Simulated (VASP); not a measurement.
# CsSnI₃: electron bands, by element

CsSnI₃, cubic, space group Pm3̄m (No. 221); a = 6.286 Å. Computed with PBE in VASP (a plane-wave cutoff of 300 eV and 4 × 4 × 4 k-points). The size of the dots shows how much of each state lies on each element, as shares of the weight projected on atoms.

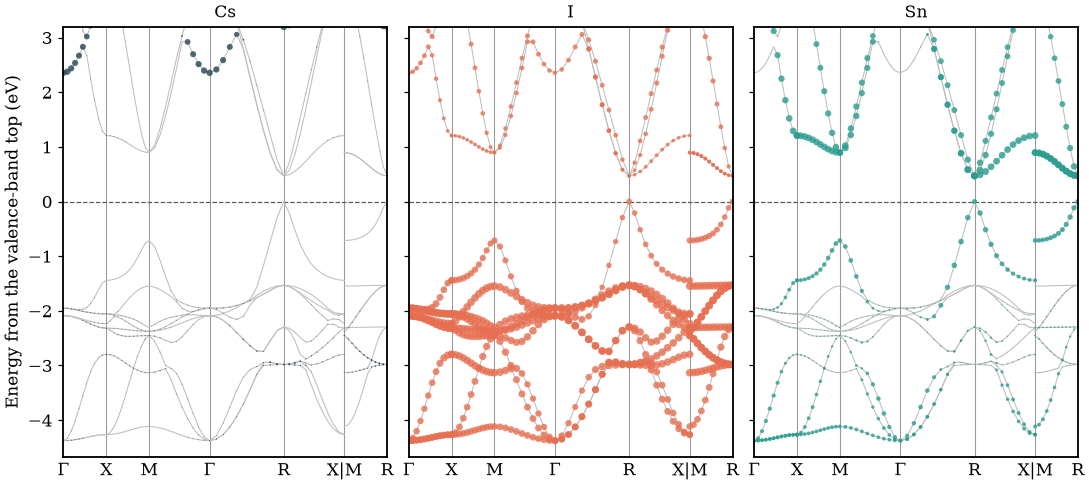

At the valence-band top, at R, 56 % of the weight lies on I and 44 % on Sn. At the conduction-band bottom, at R, 80 % of the weight lies on Sn and 20 % on I. Both band edges lie at R on this path. The gap is 0.47 eV and direct on this path, to within 0.01 eV. No spin–orbit coupling is included, which for I and Sn changes the bands noticeably. The structure is taken as given: this run doesn't tell whether it is the form that the compound takes at room conditions.

Cost of the run (VASP, SCF and bands, PBE, CsSnI3, 5 atoms, k-mesh 4×4×4, cutoff 300 eV): 46 s of wall time on 8 MPI ranks of AMD EPYC 7R43 (Zen 3), shared host.
